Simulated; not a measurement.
**Collinear magnetic orders of CrB2**

A self-consistent run ends on one state, which hangs on the start. Several orders of CrB2 are therefore started and their energies compared.

Main program and level: unnamed code; PBEsol; plane-wave spin-polarised DFT, collinear, default PAW files, self-consistent single point.

## 1. Set-up

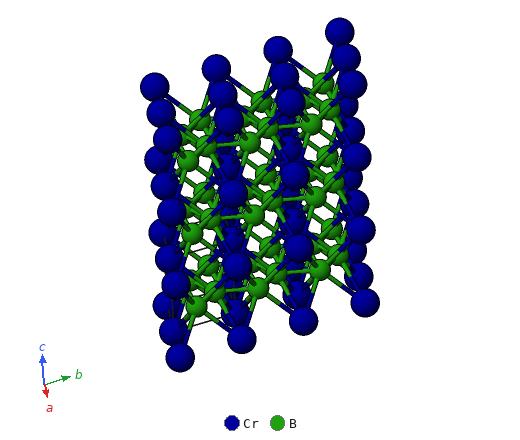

The cell as given, slightly off an axis (chromium blue, boron green). 2×3×3 cells are drawn. Some periodic images of atoms are drawn too.

## 2. Start 1: ferro +

A self-consistent run from these starting moments shows which magnetic state they lead to.

All moments start parallel, the simplest order.

File input.yaml:

```yaml
crystal:
  lattice:
    - [2.97, 0.0, 0.0]
    - [-1.485, 2.5720954492, 0.0]
    - [0.0, 0.0, 3.07]
  atoms:
    - { symbol: Cr, position: [0.0, 0.0, 0.0], spin: 2.5 }
    - { symbol: B, position: [0.3333333333, 0.6666666667, 0.5] }
    - { symbol: B, position: [0.6666666667, 0.3333333333, 0.5] }
magnetization:
  spin_polarized: true
kpoints:
  mp_grid: { grid: [18, 18, 14] }
hamiltonian:
  xc: pbesol
scf:
  occupations: { method: fermi_dirac, width: 0.15 }
  lower_state_search: "off"
checkpoint:
  write: ground.run
  compress: false
  write_wavefunctions: false
  write_every: 100000
```

Run with:

```sh
> dft run input.yaml --threads 2 --pin off --max-ram 5120MiB --backend cpu --events-out ev --progress --plain --runs-dir out
```

Numbers of over 12 decimals in the logs are rounded to 6 here.

Output:

```text
Engine: dft, aarch64-unknown-linux-gnu
Pseudopotentials: kind: paw
Pseudopotential: Cr, paw, valence charge 14, recommended cutoff 420 eV (normal), Cr.paw
Pseudopotential: B, paw, valence charge 3, recommended cutoff 420 eV (normal), B.paw
Functional definition: PBEsol
  exchange = pbesol_x
  correlation = pbesol_c
Crystal: 3 atoms, lattice volume = 23.452 Å³
Basis set: ecut = 420 eV, 443 PW (Γ)
Bands: 16, of which v1, the nominal top of the filled ones, is band 10 counted from 1 (9 counted from 0)
Symmetry: 24 space group operations
Space group: P6/mmm (ITA 191), of the structure as read, at distance tolerance 2.9e-5 Å
Magnetic group: BNS 191.233 (UNI 1463), of the structure as read, at distance tolerance 2.9e-5 Å
k-points: 296 of 4536
Non-local potential: Cr, projectors of the file, l = 0: 3, l = 1: 2, l = 2: 3, l = 3: 1
Non-local potential: B, projectors of the file, l = 0: 2, l = 1: 2, l = 2: 1
PAW form: soft (Blöchl's): semilocal exchange-correlation on the pseudo side does not see the compensation charge
PAW frozen core: Cr, regenerated for the run's functional, and the local potential with it (the file was generated under x = pbe(κ = 0.804, μ = 0.219515), c = pbe(β = 0.066725))
PAW frozen core: B, regenerated for the run's functional, and the local potential with it (the file was generated under x = pbe(κ = 0.804, μ = 0.219515), c = pbe(β = 0.066725))
PAW one-centre angular grid: Cr, 590 points (default); XC on 64 Gauss nodes
PAW one-centre angular grid: B, 110 points (default); XC on 64 Gauss nodes
Initial density: superposition of atomic densities (chi_scale 0.1, normalization cell)
Starting moments: Σ|m| = 2.5 μB on 1 of 3 sites
Initial wavefunctions: pseudopotential atomic-orbital guess
Functional: x = pbesol(κ = 0.804, μ = 0.123457), c = pbesol(β = 0.046)
SCF iter   1: F=—  HF=-3661.428737 eV  |F-HF|=—  |Δ(HF+E_count)|=         —  Δρ=2.75e-1 (↑2.75e-1 ↓8.25e-2)  dr2=3.39e1  dr2_m=2.96e0  M=0.952 μB ∫|m|=1.009 μB  β_m=0.30  ethr=3.10e-3  ⟨swp⟩=4.4  Hψ=39927  notcnv=0
preconditioner: auto → none  [metal: Δε(μ)=0.004 eV  Ē_g=11.439 eV  σ=0.150 eV  W_gap=0.01  n_scr=8 (ndim 8)  ℏωp=26.6 eV  f_vac=0.000  D(μ)=1.57/eV (n_scr^D=20)  sad-step TF]
SCF iter   2: F=—  HF=-3656.278141 eV  |F-HF|=—  |Δ(HF+E_count)|=    5.15e0  Δρ=7.20e-2 (↑7.20e-2 ↓4.24e-2)  dr2=3.07e0  dr2_m=3.19e-1  M=1.493 μB ∫|m|=1.554 μB  β_m=0.30  ethr=3.10e-3  ⟨swp⟩=3.0  Hψ=26071  notcnv=0
SCF iter   3: F=—  HF=-3655.669948 eV  |F-HF|=—  |Δ(HF+E_count)|=   6.08e-1  Δρ=3.58e-2 (↑1.86e-2 ↓3.58e-2)  dr2=1.57e-1  dr2_m=9.04e-2  M=1.532 μB ∫|m|=1.658 μB  β_m=1.00  ethr=3.10e-3  ⟨swp⟩=2.0  Hψ=17092  notcnv=0
SCF iter   4: F=—  HF=-3655.644738 eV  |F-HF|=—  |Δ(HF+E_count)|=   2.52e-2  Δρ=1.11e-2 (↑1.11e-2 ↓5.88e-3)  dr2=2.28e-2  dr2_m=1.11e-2  M=1.435 μB ∫|m|=1.579 μB  β_m=0.30  ethr=7.84e-4  ⟨swp⟩=2.0  Hψ=21149  notcnv=0
SCF iter   5: F=—  HF=-3655.658213 eV  |F-HF|=—  |Δ(HF+E_count)|=   1.35e-2  Δρ=1.08e-2 (↑3.38e-3 ↓1.08e-2)  dr2=3.25e-2  dr2_m=6.27e-3  M=1.421 μB ∫|m|=1.573 μB  β_m=0.30  ethr=1.14e-4  ⟨swp⟩=2.0  Hψ=17216  notcnv=0
Mixer restart at iter 5: flushing history
spin-set hold released at iteration 5 (site moments contracting): the magnetisation degrees of freedom join the quasi-Newton model from the next iteration; the mixer history was flushed
SCF iter   6: F=—  HF=-3655.662430 eV  |F-HF|=—  |Δ(HF+E_count)|=   4.22e-3  Δρ=1.12e-2 (↑1.12e-2 ↓4.79e-3)  dr2=1.50e-2  dr2_m=1.32e-2  M=1.382 μB ∫|m|=1.514 μB  β_m=0.36  ethr=1.14e-4  ⟨swp⟩=2.7  Hψ=17940  notcnv=0
SCF iter   7: F=—  HF=-3655.666052 eV  |F-HF|=—  |Δ(HF+E_count)|=   3.62e-3  Δρ=9.62e-3 (↑2.89e-3 ↓9.62e-3)  dr2=1.55e-2  dr2_m=7.40e-3  M=1.367 μB ∫|m|=1.505 μB  β_m=0.09  ethr=7.52e-5  ⟨swp⟩=2.6  Hψ=17831  notcnv=0
SCF iter   8: F=—  HF=-3655.667216 eV  |F-HF|=—  |Δ(HF+E_count)|=   1.16e-3  Δρ=6.75e-3 (↑6.24e-3 ↓6.75e-3)  dr2=1.60e-4  dr2_m=8.98e-3  M=1.339 μB ∫|m|=1.465 μB  β_m=0.29  ethr=7.52e-5  ⟨swp⟩=1.5  Hψ=10390  notcnv=0
SCF iter   9: F=—  HF=-3655.675408 eV  |F-HF|=—  |Δ(HF+E_count)|=   8.19e-3  Δρ=4.12e-3 (↑4.12e-3 ↓4.01e-3)  dr2=3.22e-5  dr2_m=3.53e-3  M=1.232 μB ∫|m|=1.332 μB  β_m=0.53  ethr=8.00e-7  ⟨swp⟩=2.1  Hψ=16791  notcnv=0
SCF iter  10: F=—  HF=-3655.679238 eV  |F-HF|=—  |Δ(HF+E_count)|=   3.83e-3  Δρ=1.08e-3 (↑1.08e-3 ↓5.00e-4)  dr2=7.38e-5  dr2_m=1.30e-4  M=1.087 μB ∫|m|=1.152 μB  β_m=0.77  ethr=1.61e-7  ⟨swp⟩=3.0  Hψ=19154  notcnv=0
SCF iter  11: F=—  HF=-3655.679410 eV  |F-HF|=—  |Δ(HF+E_count)|=   1.72e-4  Δρ=2.78e-4 (↑2.78e-4 ↓2.01e-4)  dr2=1.20e-5  dr2_m=9.51e-6  M=1.055 μB ∫|m|=1.114 μB  β_m=0.88  ethr=1.61e-7  ⟨swp⟩=2.1  Hψ=16656  notcnv=0
SCF iter  12: F=—  HF=-3655.679428 eV  |F-HF|=—  |Δ(HF+E_count)|=   1.79e-5  Δρ=1.85e-4 (↑1.85e-4 ↓7.80e-5)  dr2=6.80e-6  dr2_m=1.58e-6  M=1.050 μB ∫|m|=1.108 μB  β_m=0.79  ethr=5.98e-8  ⟨swp⟩=2.0  Hψ=15607  notcnv=0
SCF iter  13: F=—  HF=-3655.679427 eV  |F-HF|=—  |Δ(HF+E_count)|=   1.08e-6  Δρ=5.71e-5 (↑5.71e-5 ↓3.55e-5)  dr2=1.29e-6  dr2_m=1.61e-7  M=1.048 μB ∫|m|=1.106 μB  β_m=0.87  ethr=3.40e-8  ⟨swp⟩=2.2  Hψ=14373  notcnv=0
iter 14 did not close the SCF: its close was put off for a magnetic moment that had not settled (scf_convergence_deferred on its scf_iter line)
SCF iter  14: F=-3655.679427 eV  HF=-3655.679427 eV  |F-HF|=6.98e-9  |Δ(HF+E_count)|=   4.49e-8  Δρ=8.50e-6 (↑7.93e-6 ↓8.50e-6)  dr2=1.21e-8  dr2_m=1.04e-8  M=1.048 μB ∫|m|=1.107 μB  β_m=0.89  ethr=5.00e-10  ⟨swp⟩=1.1  Hψ=25647  notcnv=0
SCF iter  15: F=-3655.679427 eV  HF=-3655.679427 eV  |F-HF|=7.32e-10  |Δ(HF+E_count)|=   1.14e-8  Δρ=2.83e-6 (↑2.83e-6 ↓2.20e-6)  dr2=1.54e-9  dr2_m=1.04e-9  M=1.048 μB ∫|m|=1.107 μB  ethr=6.03e-11  ⟨swp⟩=1.0  Hψ=27140  notcnv=0
SCF 1 converged in 15 iterations: F = -3655.679427 eV  dr2 = 1.54e-9
  greatest PAW one-centre occupation: 1.000 electrons in one spin orbital (limit 2), on the Cr atom at site 0 (counted from 0), in its partial waves of l = 0
SCF converged after 15 iterations
Magnetization: 1.0483 μB (10.5242 up, 9.4758 down)
Absolute magnetization: 1.1069 μB (∫|ρ↑−ρ↓|, with the PAW one-centre terms)
Spin contamination: 0.0137 ħ² per cell (⟨S²⟩ above its minimum at these occupations)
Per-site moments (μB) at R_I (Å): [(0.983607, 0.949335), (-0.00824422, 0.707326), (-0.00824422, 0.707326)]
Free energy (F): -3655.679427 eV
Harris-Foulkes:  -3655.679427 eV  (|F-HF|=7.32e-10)
Internal energy: -3655.523583 eV  (E = F + TS)
E sigma→0 (E₀):  -3655.601505 eV
Entropy (-TS):   -0.155844 eV (-51.948 meV/atom)
Fermi energy:    16.414742 eV
--- Per-component energies (eV) ---
  E_band       = -139.377942
  E_kinetic    = 445.112810
  E_local      = -1464.650575  (includes V_loc(G=0)·N_el)
  E_nonlocal   = 103.440370
  E_hartree    = 639.162022
  E_xc         = -204.446766
  E_vxc        = -256.215696  (∫ρ·V_xc dr)
  E_paw        = -1318.977529  (= ΣΔE_a)
  E_vpaw       = -245.389822  (= ΣTr[D̂ρ^β])
  E_aug_tail   = 0.000395  (compensation charges beyond the density's cutoff)
  E_ewald      = -1855.353730
  E_core_change = 0.189421  (= ΣΔE_core)
  E_smearing   = -0.155844  (= −TS)
  E_closure    = 0.000000  (closes the sum)
  Σ components = -3655.679427   (vs F -3655.679427, Δ=0.00e0)
```

The job ended after 8.2 s (2 threads of Arm Neoverse V2, shared host; peak memory 0.42 GiB; 16 s of CPU time).

Site moment by atom:

```tsv
atom	site moment (μB)
Cr1	0.984
B2	-0.008
B3	-0.008
```

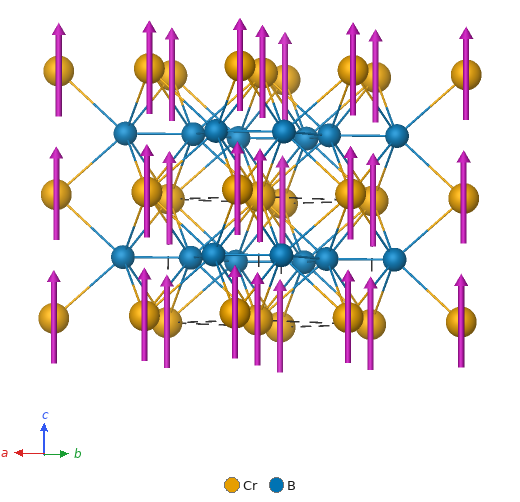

Site moment as arrows, the longest 0.984 μB. Up and down stand for the sign. Arrows give size and sign along the axis of quantisation, drawn up and down the page. 2×2×2 cells are drawn. Some periodic images of atoms are drawn too.

The run ends ferromagnetic, with moments up to 0.984 μB.

## 3. Order 2, typed as antiferro q=(0,1/2,0) +−

Wavevectors q are in fractions of the reciprocal vectors of the first cell as typed.

Now an order with opposed moments, at the same cutoff and smearing.

This order needs a doubled cell of 6 atoms.

input.yaml, the sections that differ from step 2:

```yaml
crystal:
  lattice:
    - [2.97, 0.0, 0.0]
    - [-2.97, 5.1441908984, 0.0]
    - [0.0, 0.0, 3.07]
  atoms:
    - { symbol: Cr, position: [0.0, 0.0, 0.0], spin: 2.5 }
    - { symbol: Cr, position: [0.0, 0.5, 0.0], spin: -2.5 }
    - { symbol: B, position: [0.3333333333, 0.3333333334, 0.5] }
    - { symbol: B, position: [0.3333333333, 0.8333333333, 0.5] }
    - { symbol: B, position: [0.6666666667, 0.1666666666, 0.5] }
    - { symbol: B, position: [0.6666666667, 0.6666666666, 0.5] }
kpoints:
  mp_grid: { grid: [18, 9, 14] }
# magnetization, hamiltonian, scf, checkpoint: as in step 2
```

Output:

```text
[...]
Crystal: 6 atoms, lattice volume = 46.904 Å³
Basis set: ecut = 420 eV, 895 PW (Γ)
Bands: 29, of which v1, the nominal top of the filled ones, is band 20 counted from 1 (19 counted from 0)
Symmetry: 8 space group operations
[...]
k-points: 400 of 2268
[...]
Starting moments: Σ|m| = 5 μB on 2 of 6 sites
Starting magnetic order: antiferromagnet; a translation exchanges its spin sublattices: spin-degenerate at every k-point
[...]
WARN: the translation (0, 0.5, 0) carries every atom to within crystal.symmetry.tolerance of an atom of its element with the starting moment reversed, but both spin channels are solved: site 2 translated lies 7.07e-11 (fractional; 2.57e-10 Å) from site 3 (counted from 0 in this solve's list of atoms, which can differ from the deck's where the deck declares a space group, asks for a supercell or sets defects), and one [...]
SCF iter   1: F=—  HF=-7322.948025 eV  |F-HF|=—  |Δ(HF+E_count)|=         —  Δρ=2.01e-1 (↑2.01e-1 ↓2.01e-1)  dr2=6.75e1  dr2_m=5.54e0  M=-0.000 μB ∫|m|=2.161 μB  β_m=0.30  ethr=3.10e-3  ⟨swp⟩=5.5  Hψ=92062  notcnv=0
[...]
spin=Collinear: Kerker preconditioning applied to the charge; magnetization (m = ρ↑ − ρ↓) channel mixes plain (no charge-response kernel on spin).
SCF iter   2: F=—  HF=-7312.629440 eV  |F-HF|=—  |Δ(HF+E_count)|=    1.03e1  Δρ=5.91e-2 (↑5.90e-2 ↓5.91e-2)  dr2=6.30e0  dr2_m=6.20e-1  M=0.000 μB ∫|m|=3.256 μB  β_m=0.30  ethr=3.10e-3  ⟨swp⟩=3.9  Hψ=63057  notcnv=0
[...]
SCF iter  15: F=-7311.401185 eV  HF=-7311.401185 eV  |F-HF|=1.55e-9  |Δ(HF+E_count)|=   3.97e-8  Δρ=3.47e-6 (↑3.47e-6 ↓2.00e-6)  dr2=4.23e-9  dr2_m=2.50e-9  M=-0.000 μB ∫|m|=2.562 μB  ethr=2.50e-10  ⟨swp⟩=2.1  Hψ=42797  notcnv=0
SCF 1 converged in 15 iterations: F = -7311.401185 eV  dr2 = 4.23e-9
[...]
SCF converged after 15 iterations
Magnetization: -0.0001 μB (20.0000 up, 20.0000 down)
Absolute magnetization: 2.5632 μB (∫|ρ↑−ρ↓|, with the PAW one-centre terms)
[...]
Per-site moments (μB) at R_I (Å): [(1.107433, 0.949335), (-1.107498, 0.949335), (0.00619134, 0.707326), (-0.0061886, 0.707326), (-0.0061886, 0.707326), (0.00619134, 0.707326)]
Free energy (F): -7311.401185 eV
[...]
Internal energy: -7311.147940 eV  (E = F + TS)
E sigma→0 (E₀):  -7311.274562 eV
Entropy (-TS):   -0.253244 eV (-42.207 meV/atom)
Fermi energy:    16.446318 eV
[...]
```

It took 35 s on 2 threads; peak memory 0.93 GiB.

Site moment by atom:

```tsv
atom	site moment (μB)
Cr1	1.11
Cr2	-1.11
B3	0.01
B4	-0.01
B5	-0.01
B6	0.01
```

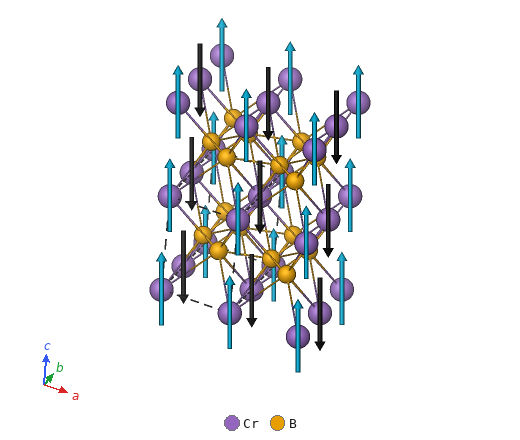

Site moment as arrows, the longest 1.11 μB. Up and down stand for the sign. Arrows give size and sign along the axis of quantisation, drawn up and down the page. The two directions have two colours. 2×1×2 cells are drawn. Some periodic images of atoms are drawn too.

The run ends antiferromagnetic, with moments up to 1.11 μB, 7.06 meV an atom below the first run in free energy.

## 4. Order 3, typed as antiferro q=(0,0,1/2) +−

A self-consistent run from these starting moments shows which magnetic state they lead to.

This order needs a doubled cell of 6 atoms.

This run holds the same structure in another cell (b 5.940 → 2.970 Å, c 3.070 → 6.140 Å).

input.yaml, the sections that differ from step 3:

```yaml
crystal:
  lattice:
    - [2.97, 0.0, 0.0]
    - [-1.485, 2.5720954492, 0.0]
    - [0.0, 0.0, 6.14]
  atoms:
    - { symbol: Cr, position: [0.0, 0.0, 0.0], spin: 2.5 }
    - { symbol: Cr, position: [0.0, 0.0, 0.5], spin: -2.5 }
    - { symbol: B, position: [0.3333333333, 0.6666666667, 0.25] }
    - { symbol: B, position: [0.3333333333, 0.6666666667, 0.75] }
    - { symbol: B, position: [0.6666666667, 0.3333333333, 0.25] }
    - { symbol: B, position: [0.6666666667, 0.3333333333, 0.75] }
kpoints:
  mp_grid: { grid: [18, 18, 7] }
# magnetization, hamiltonian, scf, checkpoint: as in step 3
```

Output:

```text
[...]
Crystal: 6 atoms, lattice volume = 46.904 Å³
Basis set: ecut = 420 eV, 909 PW (Γ)
Bands: 29, of which v1, the nominal top of the filled ones, is band 20 counted from 1 (19 counted from 0)
[... 1 set-up line left out ...]
[...]
k-points: 148 of 2268
[...]
Starting moments: Σ|m| = 5 μB on 2 of 6 sites
[...]
Per-site moments (μB) at R_I (Å): [(1.081963, 0.949335), (-1.081248, 0.949335), (-7.233882820207247e-6, 0.707326), (-7.2338828201845255e-6, 0.707326), (-7.2338828202093665e-6, 0.707326), (-7.233882820190424e-6, 0.707326)]
Free energy (F): -7311.332645 eV
[...]
Internal energy: -7310.989504 eV  (E = F + TS)
E sigma→0 (E₀):  -7311.161074 eV
Entropy (-TS):   -0.343141 eV (-57.190 meV/atom)
Fermi energy:    16.415425 eV
[...]
[key lines of the parts left out:]
SCF converged after 17 iterations
Magnetization: 0.0007 μB (20.0004 up, 19.9996 down)
```

Wall time 16 s (2 threads); peak memory 0.53 GiB; 31 s of CPU time.

Site moment by atom:

```tsv
atom	site moment (μB)
Cr1	1.08
Cr2	-1.08
B3	0.00
B4	0.00
B5	0.00
B6	0.00
```

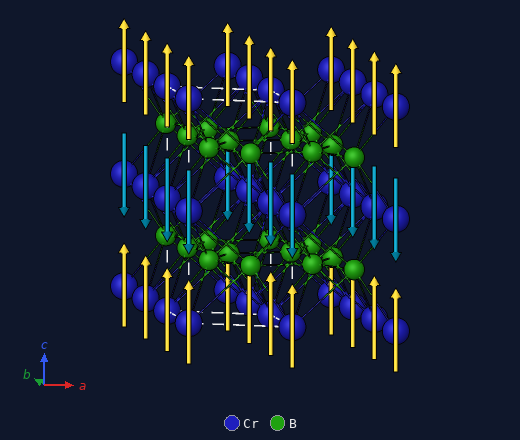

Site moment as arrows, the longest 1.08 μB. Up and down stand for the sign. Arrows give size and sign along the axis of quantisation, drawn up and down the page. The two directions have two colours. 2×3×1 cells are drawn. Some periodic images of atoms are drawn too.

The run ends antiferromagnetic, with moments up to 1.08 μB, 4.37 meV an atom above the first run in free energy.

## 5. Start 4: antiferro q=(0,1/2,1/2) +−

This order needs a doubled cell of 6 atoms.

This run holds the same structure in another cell (b 2.970 → 5.940 Å, c 6.140 → 4.272 Å, α 90.0 → 45.9°, β 90.0 → 110.3°).

input.yaml, the sections that differ from step 4:

```yaml
crystal:
  lattice:
    - [2.97, 0.0, 0.0]
    - [-2.97, 5.1441908984, 0.0]
    - [-1.485, 2.5720954492, 3.07]
  atoms:
    - { symbol: Cr, position: [0.0, 0.0, 0.0], spin: 2.5 }
    - { symbol: Cr, position: [0.0, 0.5, 0.0], spin: -2.5 }
    - { symbol: B, position: [0.3333333333, 0.0833333333, 0.5] }
    - { symbol: B, position: [0.3333333333, 0.5833333333, 0.5] }
    - { symbol: B, position: [0.6666666667, 0.9166666666, 0.5] }
    - { symbol: B, position: [0.6666666667, 0.4166666666, 0.5] }
kpoints:
  mp_grid: { grid: [17, 17, 17] }
# magnetization, hamiltonian, scf, checkpoint: as in step 4
```

Output:

```text
[...]
Crystal: 6 atoms, lattice volume = 46.904 Å³
Basis set: ecut = 420 eV, 907 PW (Γ)
Bands: 29, of which v1, the nominal top of the filled ones, is band 20 counted from 1 (19 counted from 0)
[... 1 set-up line left out ...]
[...]
k-points: 729 of 4913
[...]
Starting moments: Σ|m| = 5 μB on 2 of 6 sites
[...]
Per-site moments (μB) at R_I (Å): [(1.000731, 0.949335), (-1.000731, 0.949335), (2.7566471289806095e-17, 0.707326), (-3.4475255819416396e-17, 0.707326), (5.777790826272096e-17, 0.707326), (-5.245379002852546e-17, 0.707326)]
Free energy (F): -7311.328655 eV
[...]
Internal energy: -7311.025199 eV  (E = F + TS)
E sigma→0 (E₀):  -7311.176927 eV
Entropy (-TS):   -0.303456 eV (-50.576 meV/atom)
Fermi energy:    16.507257 eV
[...]
[key lines of the parts left out:]
SCF converged after 14 iterations
Magnetization: 0.0000 μB (20.0000 up, 20.0000 down)
```

Elapsed: 38 s, on 2 threads; peak memory 1.3 GiB; 76 s of CPU time.

The run ends antiferromagnetic, with moments up to 1.00 μB, 5.03 meV an atom above the first run in free energy.

## 6. The states side by side

Lowest of the starts tried; no proof of the ground state. Ranking, by row:

```tsv
typed order	final state	order kept	energy over the lowest (meV an atom)	energy (meV a magnetic atom)	largest moment (μB)	net moment (μB a cell)	atoms
antiferro q=(0,1/2,0) +-	antiferromagnetic	yes	0	0	1.107	0	6
ferro +	ferromagnetic	yes	7.055	21.16	0.984	1.048	3
antiferro q=(0,0,1/2) +-	antiferromagnetic	yes	11.42	34.27	1.082	0.001	6
antiferro q=(0,1/2,1/2) +-	antiferromagnetic	yes	12.09	36.27	1.001	0	6
```

## 7. Summary of results

| Quantity | Value |
| --- | --- |
| lowest state found | antiferromagnetic (typed antiferro q=(0,1/2,0) +−) |
| largest site moment in that state | 1.11 μB |
| net moment a cell in that state | 0 μB |
| next state | ferromagnetic, 21.2 meV a magnetic atom higher |

**Reading.** Of the runs that finished, the antiferromagnetic state from the start «antiferro q=(0,1/2,0) +−» lies lowest, with moments up to 1.11 μB, 21 meV a magnetic atom below the next, a ferromagnetic state. These are free energies at a smearing of 0.15 eV.

What this leaves open: The k meshes of the cells are not all equivalent, which blurs small differences. Only free energies at a smearing of 0.15 eV are compared; with states at the Fermi level the differences shift at zero width. Only the starts of this study were tried, which is no proof of the ground state: further patterns and wavevectors are not in the ranking. The cell is a database entry; whether it is the phase that this substance takes at low temperature was not checked, so the results belong to this structure alone. The program's own search for lower states was off in the run that this rests on.

[Logs and program files are shortened in this print: banners, set-up blocks, solver, clock and traceback lines can be left out without a mark of their own.]

[Logs are printed without paths, hosts, clocks, repeated set-up lines and the standing remarks that a program may print on its own settings, such as how far it seeks lower states.]

[Hosts, paths, dates, database ids (printed as entryN), source tags and the programs' standing remarks are cut or masked in the printed files.]

[Where a cell is said to come from a database of computed structures, the database is the Materials Project.]
